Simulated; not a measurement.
# AlH4+ (singlet): wave-function methods side by side at distance Al1–H5 = 5.249 Å, cc-pVDZ, part 2 of 2

Gaussian basis; cc-pVDZ, core rule «outside noble gas», up to 5 orbitals frozen. The steps go on from the part before.

### 8 CCSDT(Q) on UHF

Contents of in.yaml:

```yaml
crystal:
  periodic: [false, false, false]
  atoms:
    - {symbol: Al, position_ang: [0.000000, 0.118981, -0.101886]}
    - {symbol: H, position_ang: [0.000000, -0.265812, 1.939164]}
    - {symbol: H, position_ang: [-0.000001, 0.503774, 1.939164]}
    - {symbol: H, position_ang: [-0.000002, 1.655916, -0.318037]}
    - {symbol: H, position_ang: [0.000007, -5.078867, -0.832903]}
basis:
  gaussian: {orbitals: cc-pVDZ}
total_charge: 1
magnetization: {spin_polarized: true, initial_magnetization: 0}
correlation: {method: ccsdt_q, electrons: outside_noble_gas}
```

The run is started by

```sh
$ dft run in.yaml --threads 1 --pin off --events-out ev --progress --plain --max-ram 2393MiB
```

What it wrote, shortened:

```text
Functional definition: HF
  name "HF"
  cite "Fock, Z. Phys. 61, 126 (1930) doi:10.1007/BF01340294"
  parent pbe
[...]
667 factors; integrals over basis functions are off by at most 2.2e-7 eV
[...]
mean field -6634.63136434 eV, -243.8182055247 hartree, gradient 2.5e-6 eV, S^2 1.010466; 7 other end points of the search recorded, 0 dependent functions left out
determinant -6634.63136434 eV, -243.8182055247 hartree, with singles and doubles -6636.76838938 eV, -243.8967397467 hartree
determinant -6631.52534020 eV, -243.7040612429 hartree, with singles and doubles -6633.69416610 eV, -243.7837641247 hartree
determinant -6630.19290572 eV, -243.6550951792 hartree, with singles and doubles -6635.60778435 eV, -243.8540882984 hartree
5 core orbitals not correlated: weight in the atoms' cores, before any rotation towards them, 1.000 or more for the frozen orbitals, at most 0.000 for the correlated occupied ones
reference -6634.63136434 eV, -243.8182055247 hartree; 3, 3 occupied and 30, 30 virtual orbitals, 667 factors
second order -1.56421830 eV of doubles, -0.00000000 eV of singles
cycle   1  -1.93251509 eV  change   -3.7e-1 eV  update   5.0e-2
[...]
cycle  23  -2.14052247 eV  change    2.5e-7 eV  update   6.7e-7
perturbative correction -0.00028421 eV, -0.0000104447 hartree
Total energy: -6636.77217102 eV, -243.8968787192 hartree
```

Run time: 6 s. Hardware: 1 thread of Arm Neoverse V2, shared host.

From the report: ⟨S²⟩ of the determinant 1.010 (pure singlet: 0.00); correlation -2.1408 eV; T1 0.015; largest double amplitude 0.04. The determinant is far from a pure spin state, so its energy mixes those of several spin states (harmless only where they are near-degenerate, as at dissociation).

### 9 CASSCF and MRCISD+Q, 2 electrons in 2 orbitals

Edit in.yaml of step 8 so:

```diff
@@ -11,3 +11,2 @@
 total_charge: 1
-magnetization: {spin_polarized: true, initial_magnetization: 0}
-correlation: {method: ccsdt_q, electrons: outside_noble_gas}
+correlation: {method: fic_mrcisd_q, electrons: outside_noble_gas, active_space: {window: {electrons: 2, orbitals: 2}}}
```

Launched as before.

What it wrote, shortened:

```text
Functional definition: HF
  name "HF"
  cite "Fock, Z. Phys. 61, 126 (1930) doi:10.1007/BF01340294"
  parent pbe
[...]
350 factors; integrals over basis functions are off by at most 1.6e-3 eV
[...]
mean field -6630.19292904 eV, -243.6550960362 hartree, gradient 6.1e-7 eV, S^2 0.000000; 5 other end points of the search recorded, 0 dependent functions left out; unrestricted orbitals would lower it
reference -6630.19292904 eV, -243.6550960362 hartree; 8, 8 occupied and 30, 30 virtual orbitals, 350 factors
state -6634.58472953 eV, -243.8164917273 hartree
contracted CI cycle   1: correlation 0.00000000 eV, 0.0000000000 hartree, residual 1.09e1 eV
contracted CI cycle   2: correlation -2.02539377 eV, -0.0744318480 hartree, residual 1.76e0 eV
contracted CI cycle   3: correlation -2.08710121 eV, -0.0766995549 hartree, residual 4.61e-1 eV
contracted CI cycle   4: correlation -2.09504798 eV, -0.0769915933 hartree, residual 2.32e-1 eV
contracted CI cycle   5: correlation -2.09646639 eV, -0.0770437186 hartree, residual 8.17e-2 eV
contracted CI cycle   6: correlation -2.09661318 eV, -0.0770491134 hartree, residual 2.77e-2 eV
contracted CI cycle   7: correlation -2.09662848 eV, -0.0770496756 hartree, residual 8.23e-3 eV
contracted CI cycle   8: correlation -2.09663010 eV, -0.0770497351 hartree, residual 2.57e-3 eV
contracted CI cycle   9: correlation -2.09663024 eV, -0.0770497400 hartree, residual 7.91e-4 eV
state -6634.58472953 eV, -243.8164917273 hartree; corrected -6636.79764264 eV, -243.8978147840 hartree
Total energy: -6636.79764264 eV, -243.8978147840 hartree
```

It took 0.55 s on 1 thread of Arm Neoverse V2, shared host.

From the report: 4 determinants; active occupations 1.03, 0.97.

### 10 CASSCF and NEVPT2, 2 electrons in 2 orbitals

Edit in.yaml of step 9 so:

```diff
@@ -11,2 +11,2 @@
 total_charge: 1
-correlation: {method: fic_mrcisd_q, electrons: outside_noble_gas, active_space: {window: {electrons: 2, orbitals: 2}}}
+correlation: {method: sc_nevpt2, electrons: outside_noble_gas, active_space: {window: {electrons: 2, orbitals: 2}}}
```

Launched as before.

What it wrote:

```text
Functional definition: HF
  name "HF"
  cite "Fock, Z. Phys. 61, 126 (1930) doi:10.1007/BF01340294"
  parent pbe
  exchange = exact_x
  correlation = 0
350 factors; integrals over basis functions are off by at most 1.6e-3 eV
mean field evaluation 1: about -6627.1937 eV, gradient 9.8e0 eV
mean field evaluation 2: about -6627.1954 eV, gradient 9.8e0 eV
mean field evaluation 4: about -6622.3165 eV, gradient 2.0e1 eV
mean field evaluation 8: about -6630.1933 eV, gradient 4.4e-3 eV
mean field evaluation 16: about -6629.8568 eV, gradient 9.9e-2 eV
mean field evaluation 32: about -6621.7669 eV, gradient 3.5e-3 eV
mean field -6630.19292904 eV, -243.6550960362 hartree, gradient 6.1e-7 eV, S^2 0.000000; 5 other end points of the search recorded, 0 dependent functions left out; unrestricted orbitals would lower it
reference -6630.19292904 eV, -243.6550960362 hartree; 8, 8 occupied and 30, 30 virtual orbitals, 350 factors
state -6634.58472953 eV, -243.8164917273 hartree
state -6634.58472953 eV, -243.8164917273 hartree; corrected -6636.17843039 eV, -243.8750591536 hartree
Total energy: -6636.17843039 eV, -243.8750591536 hartree
```

Run time: 0.48 s. Hardware: 1 thread of Arm Neoverse V2, shared host.

From the report: 4 determinants; active occupations 1.03, 0.97.

### 11 Full CI

Edit in.yaml of step 10 so:

```diff
@@ -11,2 +11,2 @@
 total_charge: 1
-correlation: {method: sc_nevpt2, electrons: outside_noble_gas, active_space: {window: {electrons: 2, orbitals: 2}}}
+correlation: {method: fci, electrons: outside_noble_gas}
```

The command is unchanged.

What it wrote, shortened:

```text
Functional definition: HF
  name "HF"
  cite "Fock, Z. Phys. 61, 126 (1930) doi:10.1007/BF01340294"
  parent pbe
[...]
667 factors; integrals over basis functions are off by at most 2.2e-7 eV
[...]
mean field -6630.19290572 eV, -243.6550951792 hartree, gradient 2.8e-6 eV, S^2 0.000000; 5 other end points of the search recorded, 0 dependent functions left out; unrestricted orbitals would lower it
[...]
determinant -6630.19290572 eV, -243.6550951792 hartree, with singles and doubles -6635.52112411 eV, -243.8509035933 hartree
determinant -6629.85632811 eV, -243.6427261801 hartree, with singles and doubles -6635.37795586 eV, -243.8456422573 hartree
determinant -6630.19290572 eV, -243.6550951792 hartree, with singles and doubles -6636.52046095 eV, -243.8876285447 hartree
determinant -6629.85632811 eV, -243.6427261801 hartree, with singles and doubles -6636.51075510 eV, -243.8872718612 hartree
unrestricted determinant -6634.63136434 eV, -243.8182055247 hartree, S^2 1.0105
5 core orbitals not correlated: weight in the atoms' cores, before any rotation towards them, 1.000 or more for the frozen orbitals, at most 0.000 for the correlated occupied ones
reference -6630.19290572 eV, -243.6550951792 hartree; 3, 3 occupied and 30, 30 virtual orbitals, 667 factors
state -6636.77219754 eV, -243.8968796939 hartree
Total energy: -6636.77219754 eV, -243.8968796939 hartree
```

Run time: 60 s. Hardware: 1 thread of Arm Neoverse V2, shared host; peak memory 1.2 GiB.

From the report: 15,031,936 determinants, symmetry A'.

### 12 Natural occupations

Natural occupations of the FCI state about the gap (report; correlated orbitals 1 to 10): 1.963, 1.942, 1.026, 0.964, 0.027, 0.018, 0.016, 0.015, 0.005, 0.005. The count of effectively unpaired electrons, Σ n²(2 − n)², is 2.02; a single determinant of this spin has 0.

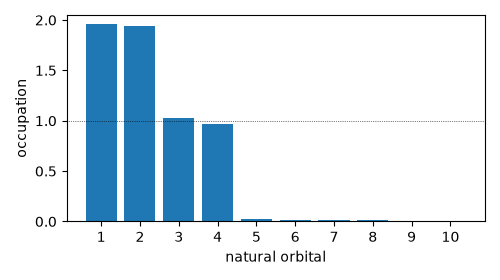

Natural occupations of the FCI state.

### 13 Misses and costs

The yardstick is full CI for this spin, exact in this basis with these frozen cores. Rows without a time come out of other runs: HF, MP2 and CCSD of CCSD(T), CCSDT of CCSDT(Q), CASSCF and MRCISD of the multireference runs.

Differences are taken before rounding.

| method | energy from the lowest RHF (meV) | from FCI (meV) | time |
| --- | --- | --- | --- |
| RHF | 0.0 | +6579.3 |  |
| UHF | -4438.4 | +2140.8 |  |
| RMP2 | -4936.7 | +1642.6 |  |
| UMP2 | -6002.6 | +576.7 |  |
| CISD | -5456.8 | +1122.4 | 0.51 s |
| RCCSD | -6327.5 | +251.7 |  |
| UCCSD | -6548.2 | +31.1 |  |
| RCCSD(T) | -6731.0 | -151.8 | 0.9 s |
| UCCSD(T) | -6569.9 | +9.3 | 1.2 s |
| BCCD(T) | -6677.7 | -98.4 | 1.2 s |
| RCCSDT | -6579.1 | +0.1 |  |
| UCCSDT | -6579.0 | +0.3 |  |
| RCCSDT(Q) | -6576.9 | +2.3 | 3.2 s |
| UCCSDT(Q) | -6579.2 | 0.0 | 6 s |
| CASSCF pair | -4391.8 | +2187.5 |  |
| NEVPT2 pair | -5985.5 | +593.8 | 0.48 s |
| MRCISD pair | -6488.4 | +90.8 |  |
| MRCISD+Q pair | -6604.7 | -25.4 | 0.55 s |
| FCI | -6579.3 | 0 | 60 s |

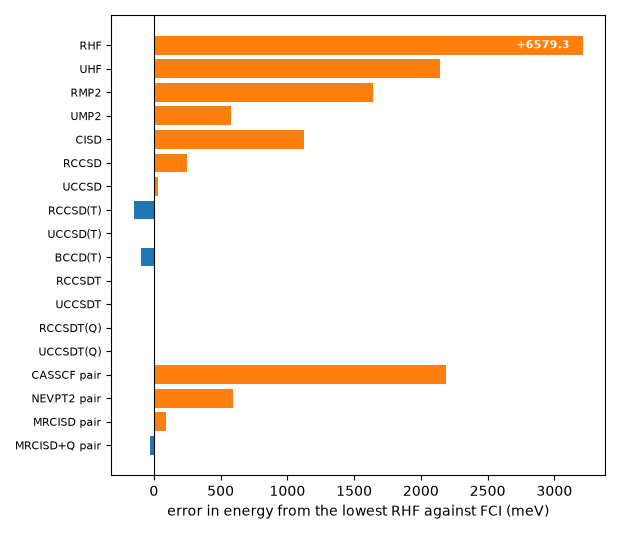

Deviations from FCI, method by method. Bars with a number in them are cut short.

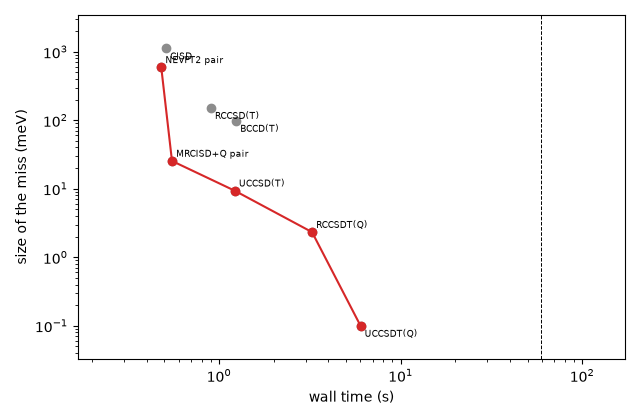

Accuracy for the time spent; red marks the levels that beat every quicker one drawn (of those quicker than the yardstick), and the dashed line is the time of FCI. Misses under 0.1 meV are drawn at that value. Times are from a shared host.

The program flags RCCSD(T), BCCD(T), RCCSDT(Q) as in doubt (see the logs), so those rows may rest on another solution; read them beside their warnings.

### 14 Outcome

This closing draws on all 2 parts.

| quantity | value |
| --- | --- |
| FCI below the RHF energy | -6.5793 eV |
| RMP2 from FCI | +1642.6 meV |
| UMP2 from FCI | +576.7 meV |
| RCCSD from FCI | +251.7 meV |
| RCCSD(T) from FCI | -151.8 meV |
| UCCSD(T) from FCI | +9.3 meV |
| RCCSDT(Q) from FCI | +2.3 meV |
| UCCSDT(Q) from FCI | 0.0 meV |
| NEVPT2 pair from FCI | +593.8 meV |
| MRCISD+Q pair from FCI | -25.4 meV |
| levels within 1 kcal/mol (43 meV) | UCCSD, UCCSD(T), RCCSDT, UCCSDT, RCCSDT(Q), UCCSDT(Q), MRCISD+Q pair |
| T1 diagnostic | 0.122 |
| effectively unpaired electrons | 2.02 |

**Reading.** RCCSD(T) lands -151.8 meV from the yardstick (2.3 % of the correlation energy). CCSD(T) misses by -151.8 meV on the restricted determinant and by +9.3 meV on the unrestricted one; the two need not hold the same state or core. RCCSD(T), BCCD(T), MRCISD+Q pair fall below full CI, which methods that aren't variational can do. The occupations show strong static correlation (2.0 unpaired electrons where one determinant has 0). Of the multireference levels listed MRCISD+Q pair comes nearest in total energy (-25.4 meV), which doesn't show that its space is the better one. These misses are within one basis, not against nature.

UCCSDT(Q) reaches 0.0 meV from the reference in 6 s, where FCI took 60 s; the quickest level in the cost chart, NEVPT2 pair, takes 0.48 s and misses by 593.8 meV.
